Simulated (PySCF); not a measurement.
# TMS-CH2F: NMR shifts at several levels of theory, part 1 of 2

Aim: compute the NMR shifts of TMS-CH2F (`C[Si](C)(C)CF`) at several levels, and see how far they spread and what each costs.

Computed with PySCF 2.14.0, with density-fitted response routines of our own, on a single molecule in the gas phase. Atoms count from 0, in the outputs and in this text.

**Experimental background.**

G. Saielli, R. Bini, A. Bagno, Computational 19F NMR. 2. Organic compounds, RSC Adv. 2014, ESI (exp. from Berger-Braun-Kalinowski 1994 and Everett 1995) reports: 19F shift of F5 against CFCl3 (phase not stated) -277 ppm.

The runs below are set against these values where they give the same quantity.

## (1) The molecule as given

17 atoms, charge 0, multiplicity 1; geometry from: GFN2-xTB. The atoms were then displaced at random by about 0.03 Å, so the start is not that level's minimum.

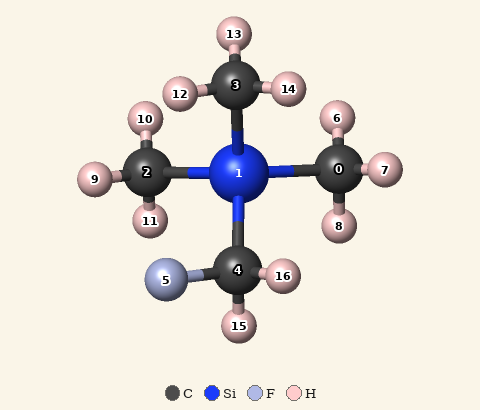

The starting geometry (carbon dark grey, silicon blue, fluorine light blue, hydrogen pink), atoms numbered.

## (2) Optimising the geometry at PBE0-D3(BJ)/def2-SVP

What the job is given:

```
{"job": {"xc": "PBE0", "basis": "def2-SVP", "d3": "d3bj", "grid": 1, "shake": 0.03, "kind": "geom"}, "charge": 0, "multiplicity": 1}
C     -0.579880    -1.893080     0.205950
Si    -0.022010    -0.050250    -0.055080
C     -1.244330     0.960100    -1.184430
C      1.869700    -0.024950    -0.751980
C      0.019610     0.776740     1.663140
F      0.406680     2.134040     1.581450
H     -0.703790    -2.330070    -0.760350
H      0.080440    -2.383810     0.796120
H     -1.623320    -1.815770     0.725040
H     -0.872840     1.995390    -1.199520
H     -1.246820     0.554900    -2.139550
H     -2.180510     0.967940    -0.749140
H      2.073460     1.010960    -0.836620
H      1.756230    -0.456490    -1.715460
H      2.434790    -0.632960    -0.110820
H     -0.954050     0.850480     2.198790
H      0.744090     0.360300     2.372900
```

Launch:

```
$ OMP_NUM_THREADS=1 python probes_run.py task.json out
```

The driver reads the jobs from task.json and runs them one after another.

The program printed:

```text
step   0  E = -547.68603950  max force = 0.082125
step   1  E = -547.71927349  max force = 0.024074
step   2  E = -547.72157513  max force = 0.003511
step   3  E = -547.72184363  max force = 0.001420
step   4  E = -547.72187437  max force = 0.000816
step   5  E = -547.72189313  max force = 0.000382
step   6  E = -547.72190343  max force = 0.000592
step   7  E = -547.72191603  max force = 0.000830
step   8  E = -547.72192363  max force = 0.000657
step   9  E = -547.72192532  max force = 0.000390
optimisation converged
```

Run time: 80 s. Hardware: 1 thread of Arm Neoverse V2, shared host; peak memory 0.57 GiB.

The steps of the relaxation:

```csv
step,energy from step 0 (eV),largest force component (eV/Å)
0,0.0000,4.2230
1,-0.9043,1.2379
2,-0.9670,0.1805
3,-0.9743,0.0730
4,-0.9751,0.0420
5,-0.9756,0.0196
6,-0.9759,0.0304
7,-0.9763,0.0427
8,-0.9765,0.0338
9,-0.9765,0.0201
```

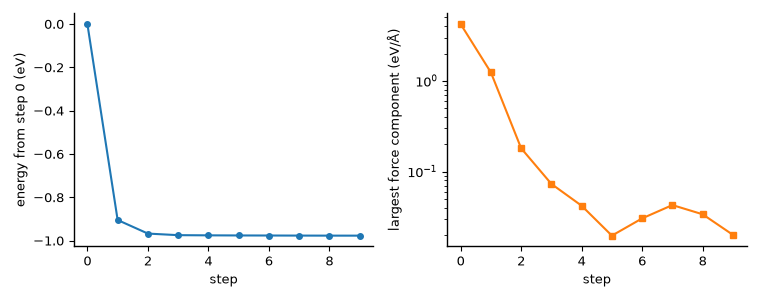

Energy and largest force along the relaxation.

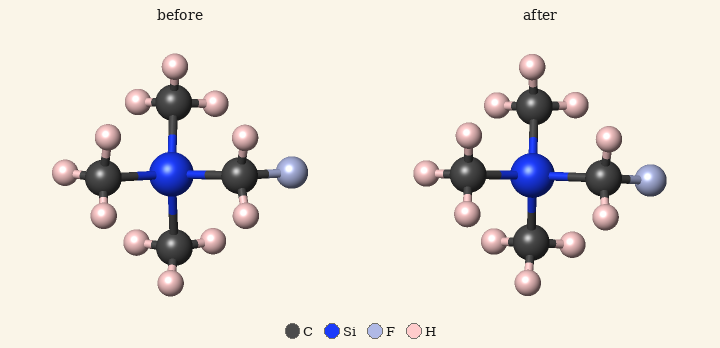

The geometry before (left) and after (right).

Distances of close pairs at the start and the end, largest changes first:

```csv
bond,before (Å),after (Å),change (Å)
Si1–C3,2.016,1.878,-0.138
C0–H7,1.012,1.102,+0.090
C2–H11,1.032,1.102,+0.069
Si1–C2,1.947,1.878,-0.069
C0–H8,1.168,1.101,-0.067
C2–H10,1.038,1.102,+0.064
C0–Si1,1.943,1.882,-0.061
C3–H14,1.049,1.102,+0.053
```

The next job starts from the end point, and lists it.

```csv
at the end point,value
"rotational constants (GHz, main isotopes)","3.083, 1.868, 1.863"
dipole moment (D),1.79
```

## (3) Nuclear shieldings: PBE0/STO-3G

What the job is given:

```
{"job": {"kind": "nmr", "xc": "PBE0", "basis": "STO-3G", "pop": true}, "charge": 0, "multiplicity": 1}
C     -0.663078    -1.792689     0.271739
Si    -0.018489    -0.049604    -0.026362
C     -1.184831     0.922347    -1.131470
C      1.709616    -0.075690    -0.760810
C      0.096627     0.869810     1.638834
F      0.608339     2.140744     1.406167
H     -0.724592    -2.343309    -0.680977
H      0.000381    -2.361415     0.943163
H     -1.671615    -1.782915     0.714239
H     -0.869771     1.976321    -1.178567
H     -1.191721     0.521013    -2.157569
H     -2.217711     0.893238    -0.748738
H      2.111024     0.949357    -0.794831
H      1.712889    -0.479127    -1.785523
H      2.393694    -0.686218    -0.150362
H     -0.890716     0.972172     2.125386
H      0.757403     0.349434     2.356121
```

Method: GIAO PBE0/STO-3G NMR shielding, non-relativistic, gas phase.

The program printed:

```text
coarse grid: 13880 points
cycle   1  E = -541.3379248373  dE =  7.461e-03  |g| = 4.421e-01  |ddm| = 4.669e+00
cycle   2  E = -541.3597500307  dE = -2.183e-02  |g| = 3.960e-01  |ddm| = 1.213e+00
cycle   3  E = -541.4095082306  dE = -4.976e-02  |g| = 3.633e-02  |ddm| = 5.592e-01
cycle   4  E = -541.4099211736  dE = -4.129e-04  |g| = 9.602e-03  |ddm| = 6.415e-02
cycle   5  E = -541.4099483137  dE = -2.714e-05  |g| = 2.202e-03  |ddm| = 1.475e-02
cycle   6  E = -541.4099500638  dE = -1.750e-06  |g| = 1.808e-04  |ddm| = 3.550e-03
final grid: 127456 points
cycle   7  E = -541.3709008523  dE = -7.770e-06  |g| = 5.426e-03  |ddm| = 1.600e-02
cycle   8  E = -541.3709025950  dE = -1.743e-06  |g| = 4.920e-03  |ddm| = 1.321e-02
cycle   9  E = -541.3709100482  dE = -7.453e-06  |g| = 1.969e-04  |ddm| = 6.293e-03
cycle  10  E = -541.3709100600  dE = -1.177e-08  |g| = 2.630e-05  |ddm| = 2.883e-04
cycle  11  E = -541.3709100602  dE = -2.308e-10  |g| = 3.479e-06  |ddm| = 4.109e-05
converged SCF energy = -541.3709100602

GIAO shielding tensors (ppm)
atom      isotropic    diamagn.    paramagn.     s11        s22        s33       span
  0 C      235.551     247.181     -11.630    231.497    236.297    238.860      7.363
  1 Si     526.693     871.800    -345.107    515.624    521.021    543.432     27.808
  2 C      235.640     247.420     -11.780    231.058    236.518    239.344      8.286
  3 C      235.738     247.459     -11.721    231.036    236.454    239.725      8.689
  4 C      183.254     251.220     -67.966    150.206    163.966    235.589     85.383
  5 F      467.400     454.435      12.965    418.495    475.491    508.213     89.718
  6 H       32.618      31.210       1.408     27.018     29.593     41.243     14.226
  7 H       32.690      31.298       1.392     26.985     29.717     41.369     14.384
  8 H       32.705      31.304       1.401     27.014     29.726     41.374     14.360
  9 H       32.346      31.280       1.066     26.367     29.954     40.716     14.350
 10 H       32.576      31.281       1.295     26.890     29.472     41.368     14.478
 11 H       32.541      31.376       1.165     26.983     29.416     41.224     14.241
 12 H       32.332      31.297       1.035     26.318     30.018     40.660     14.342
 13 H       32.592      31.283       1.310     26.920     29.440     41.416     14.496
 14 H       32.544      31.401       1.143     26.988     29.418     41.226     14.238
 15 H       30.901      31.301      -0.401     26.495     29.290     36.917     10.422
 16 H       30.905      31.317      -0.411     26.480     29.314     36.922     10.442
```

Run time: 4 s. Hardware: 1 thread of Arm Neoverse V2, shared host; peak memory 0.39 GiB.

The references, computed at this level on geometries of the same kind, shield at (ppm): 1H TMS 32.60, 13C TMS 234.7, 29Si TMS 517.6, 19F CFCl3 304.4. Their shielding less the atom's gives the shift. The references are single molecules in the gas phase, so shifts against H2O, NH3, PH3, H3PO4 or CFCl3 are not on the usual liquid scales and can be off by tens of ppm. Atoms listed in one row are averaged.

```csv
atoms,environment,σ (ppm),δ (ppm),measured
C4,sp3 CH2 bonded to F and Si,183.3,51.4,–
"C0, C2, C3",methyl carbon bonded to Si,235.6,-1.0,–
"H15, H16",hydrogen on an sp3 CH2 bonded to F and Si,30.90,1.70,–
"H6, H7, H8, H9, H10 and 4 more",hydrogen on a methyl carbon bonded to Si,32.55,0.06,–
Si1,silicon bonded to 4 C,526.7,-9.1,–
F5,fluorine on an sp3 carbon,467.4,-163.0,-277.0
```

Measured values: G. Saielli, R. Bini, A. Bagno, Computational 19F NMR. 2. Organic compounds, RSC Adv. 2014, ESI (exp. from Berger-Braun-Kalinowski 1994 and Everett 1995), against CFCl3.

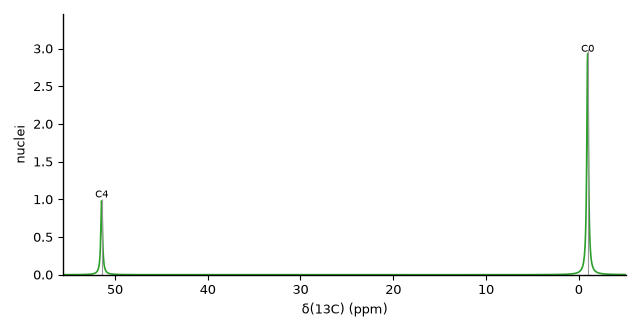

13C lines at the computed shifts, without couplings. Lines are broadened to a width of 0.21 ppm (Lorentzian).

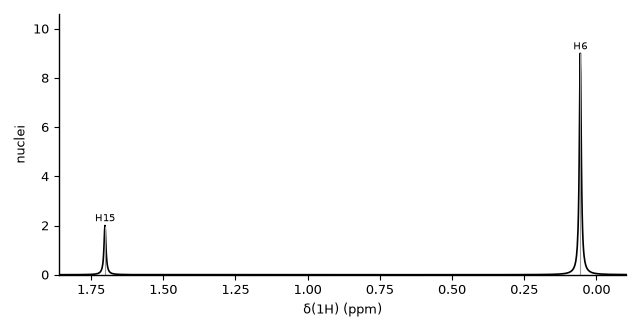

1H lines at the computed shifts, without couplings. Lines are broadened to a width of 0.01 ppm (Lorentzian).

The run also stored atomic charges by several schemes (e):

```csv
atoms,Mulliken,IAO,Hirshfeld,ESP fit
"C0, C2, C3",-0.40,-0.64,-0.13,-0.62
Si1,0.78,0.98,0.42,0.85
C4,-0.21,-0.33,-0.03,-0.22
F5,-0.12,-0.15,-0.10,-0.10
```

ESP fit charges:

C0 -0.70; Si1 0.85; C2 -0.59; C3 -0.57; C4 -0.22; F5 -0.10; H6 0.16; H7 0.15; H8 0.15; H9 0.12; H10 0.13; H11 0.12; H12 0.12; H13 0.12; H14 0.12; H15 0.07; H16 0.07

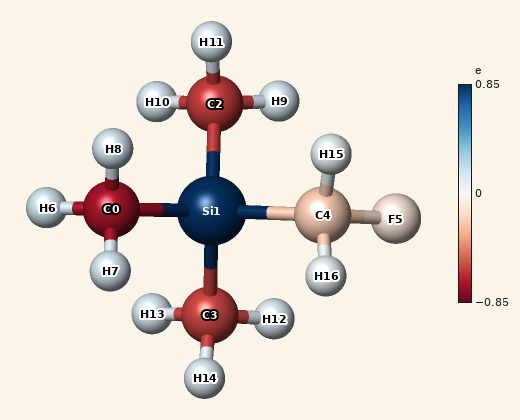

ESP fit charges, as colours on the atoms.

Mayer bond orders: C0–Si1 0.90, Si1–C2 0.90, Si1–C3 0.90, Si1–C4 0.86, C4–F5 1.01.

## (4) NMR shieldings: PBE0/6-31G

Same as in step 3 but for these lines:

```diff
@@ -1,2 +1,2 @@
-{"job": {"kind": "nmr", "xc": "PBE0", "basis": "STO-3G", "pop": true}, "charge": 0, "multiplicity": 1}
+{"job": {"kind": "nmr", "xc": "PBE0", "basis": "6-31G", "pop": true}, "charge": 0, "multiplicity": 1}
 C     -0.663078    -1.792689     0.271739
```

Level: GIAO PBE0/6-31G NMR shielding, non-relativistic, gas phase.

The program printed:

```text
coarse grid: 13880 points
cycle   1  E = -547.8367386664  dE =  2.591e-01  |g| = 6.358e-01  |ddm| = 3.388e+00
cycle   2  E = -547.7981540490  dE =  3.858e-02  |g| = 7.949e-01  |ddm| = 1.256e+00
cycle   3  E = -547.9270047239  dE = -1.289e-01  |g| = 7.740e-02  |ddm| = 6.920e-01
cycle   4  E = -547.9282026969  dE = -1.198e-03  |g| = 1.940e-02  |ddm| = 7.106e-02
cycle   5  E = -547.9282848504  dE = -8.215e-05  |g| = 2.657e-03  |ddm| = 1.894e-02
cycle   6  E = -547.9282867063  dE = -1.856e-06  |g| = 8.164e-04  |ddm| = 3.944e-03
final grid: 127456 points
cycle   7  E = -547.8831639186  dE = -1.366e-05  |g| = 8.895e-03  |ddm| = 1.776e-02
cycle   8  E = -547.8831560488  dE =  7.870e-06  |g| = 1.105e-02  |ddm| = 1.611e-02
cycle   9  E = -547.8831831317  dE = -2.708e-05  |g| = 9.500e-04  |ddm| = 8.609e-03
cycle  10  E = -547.8831833000  dE = -1.683e-07  |g| = 7.374e-05  |ddm| = 7.934e-04
cycle  11  E = -547.8831833008  dE = -7.768e-10  |g| = 4.083e-05  |ddm| = 1.027e-04
cycle  12  E = -547.8831833012  dE = -4.563e-10  |g| = 2.573e-06  |ddm| = 4.187e-05
converged SCF energy = -547.8831833012

GIAO shielding tensors (ppm)
atom      isotropic    diamagn.    paramagn.     s11        s22        s33       span
  0 C      203.032     253.735     -50.703    198.882    203.471    206.743      7.861
  1 Si     443.193     880.115    -436.922    430.177    443.149    456.254     26.076
  2 C      202.907     253.411     -50.503    197.608    202.372    208.743     11.135
  3 C      203.100     253.428     -50.328    197.779    202.567    208.954     11.175
  4 C      126.206     250.952    -124.745     82.867    105.040    190.712    107.844
  5 F      476.452     471.426       5.026    440.863    466.448    522.045     81.182
  6 H       32.547      30.675       1.871     27.832     29.975     39.833     12.002
  7 H       32.760      30.710       2.050     27.742     30.120     40.419     12.677
  8 H       32.777      30.730       2.047     27.776     30.136     40.419     12.643
  9 H       32.058      30.384       1.675     26.816     30.028     39.331     12.514
 10 H       32.670      30.686       1.984     27.791     30.146     40.074     12.283
 11 H       32.638      30.702       1.936     27.840     29.665     40.410     12.570
 12 H       32.032      30.374       1.658     26.751     30.083     39.263     12.513
 13 H       32.697      30.696       2.001     27.827     30.129     40.134     12.307
 14 H       32.642      30.707       1.934     27.843     29.651     40.431     12.588
 15 H       28.361      30.424      -2.063     23.756     28.871     32.457      8.701
 16 H       28.375      30.429      -2.054     23.702     28.927     32.497      8.795
```

Run time: 8 s. Hardware: 1 thread of Arm Neoverse V2, shared host; peak memory 0.49 GiB.

In short: δ C4 73.3, C0 -3.5, Si1 1.6, F5 -299.1, H15 4.24, H6 0.08 ppm (means over like atoms).

(Continued in part 2 of 2.)
